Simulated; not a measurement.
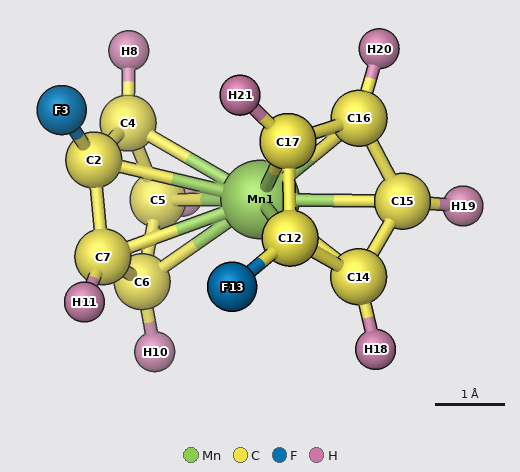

Figure 1. The structure as given in the input (ball-and-stick view, seen at a tilt; atoms are numbered from 1 in the order of the input). Sticks mark near contacts. Bond lengths as drawn: C–C 1.41 to 1.43 Å, C–F 1.34 Å, C–H 1.09 Å and C–Mn 2.27 to 2.51 Å.

**Single-point calculation of C₁₀H₈F₂Mn (charge −1)**

- system: C₁₀H₈F₂Mn (Mn(C5H4F)2), charge −1, multiplicity 5
- method: UKS r2SCAN-D4/def2-TZVP

The geometry comes from this level: r2SCAN-D4/def2-SVP.

The input
```yaml
crystal:
  periodic: [false, false, false]
  atoms:
    - {symbol: Mn, position_ang: [-0.463554, 0.490756, -0.001659]}
    - {symbol: C, position_ang: [1.092246, -0.321191, 1.785602]}
    - {symbol: F, position_ang: [2.377917, -0.614664, 1.564225]}
    - {symbol: C, position_ang: [0.606009, 0.968679, 2.097515]}
    - {symbol: C, position_ang: [-0.819653, 0.847607, 2.206659]}
    - {symbol: C, position_ang: [-1.170405, -0.514143, 1.945230]}
    - {symbol: C, position_ang: [0.026143, -1.242173, 1.666594]}
    - {symbol: H, position_ang: [1.209806, 1.862354, 2.258321]}
    - {symbol: H, position_ang: [-1.502828, 1.634945, 2.531388]}
    - {symbol: H, position_ang: [-2.175864, -0.936422, 1.997267]}
    - {symbol: H, position_ang: [0.118064, -2.293452, 1.392968]}
    - {symbol: C, position_ang: [0.294640, -1.110616, -1.776419]}
    - {symbol: F, position_ang: [0.546420, -2.403140, -1.543987]}
    - {symbol: C, position_ang: [-0.978539, -0.586159, -2.094335]}
    - {symbol: C, position_ang: [-0.812231, 0.833770, -2.213899]}
    - {symbol: C, position_ang: [0.559728, 1.143413, -1.952953]}
    - {symbol: C, position_ang: [1.249146, -0.073695, -1.664204]}
    - {symbol: H, position_ang: [-1.891127, -1.162416, -2.249705]}
    - {symbol: H, position_ang: [-1.577058, 1.539231, -2.544651]}
    - {symbol: H, position_ang: [1.014214, 2.134187, -2.014493]}
    - {symbol: H, position_ang: [2.296927, -0.196871, -1.389476]}
basis:
  gaussian: {orbitals: def2-TZVP, initial_orbitals: start.molden}
total_charge: -1
magnetization: {spin_polarized: true, initial_magnetization: 4}
hamiltonian: {xc: r2scan, dispersion: d4}
scf: {omitted_lower_state_checks: [starts]}
output: {orbitals: {seedname: orbitals}}
```

Command:
```bash
dft run in.yaml --threads 8 --pin off --events-out ev --progress --plain --max-ram 19148MiB
```

What the program printed
```
Functional definition: r2SCAN
  name "r2SCAN"
  cite "Furness, Kaplan, Ning, Perdew & Sun, J. Phys. Chem. Lett. 11, 8208 (2020) doi:10.1021/acs.jpclett.0c02405"
  cite "Furness, Kaplan, Ning, Perdew & Sun, J. Phys. Chem. Lett. 11, 9248 (2020) doi:10.1021/acs.jpclett.0c03077"
  parent r2scan
  parameter k0 = 0.174
  parameter k1 = 0.065
  parameter a1 = 4.9479
  exchange = r2scan_x(k0 = k0, k1 = k1, a1 = a1)
  correlation = r2scan_c
these checks for a lower state are left out or cut short: starts
2906 factors; their error is unknown
mean field evaluation 1: about -47252.0098 eV, gradient 6.0e0 eV
mean field evaluation 2: about -47252.1410 eV, gradient 1.9e-1 eV
mean field evaluation 4: about -47252.0881 eV, gradient 3.5e-2 eV
mean field evaluation 8: about -47252.0882 eV, gradient 2.5e-5 eV
mean field -47252.08815520 eV, -1736.4822110878 hartree, gradient 6.7e-6 eV, S^2 6.140555; 0 other end points of the search recorded, 0 dependent functions left out
reference -47252.08817812 eV, -1736.4822119302 hartree; 58, 54 occupied and 407, 411 virtual orbitals, 2906 factors
Total energy: -47252.30913662 eV, -1736.4903320054 hartree
Checks for a lower state left out: starts
```

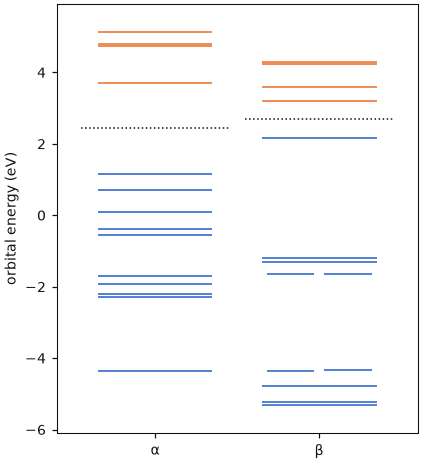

Figure 2. Orbital energies near the frontier for α and β spins; the dotted line parts filled from empty levels, and levels within 0.02 eV of each other stand side by side. α: highest filled 1.15 eV, lowest empty 3.71 eV, 2.56 eV apart; β: highest filled 2.17 eV, lowest empty 3.20 eV, 1.03 eV apart.

Results in brief

- outcome: converged
- total energy: −47252.3091 eV
- mean-field energy: −47252.0882 eV
- dispersion energy: −0.2210 eV
- ⟨S²⟩: 6.141
- SCF solution under orbital rotations: stable
- HOMO (either spin): 2.17 eV
- LUMO (either spin): 3.20 eV
- hardware: 8 threads of Arm Neoverse N1, 23 GiB of memory available, shared host
- wall time: 52 s (CPU time 6.4 min)
- peak memory: 1.8 GiB

Notes

The highest filled orbital lies above zero: either the extra electron isn't bound at this level, or the self-interaction error of the functional lifts the level.
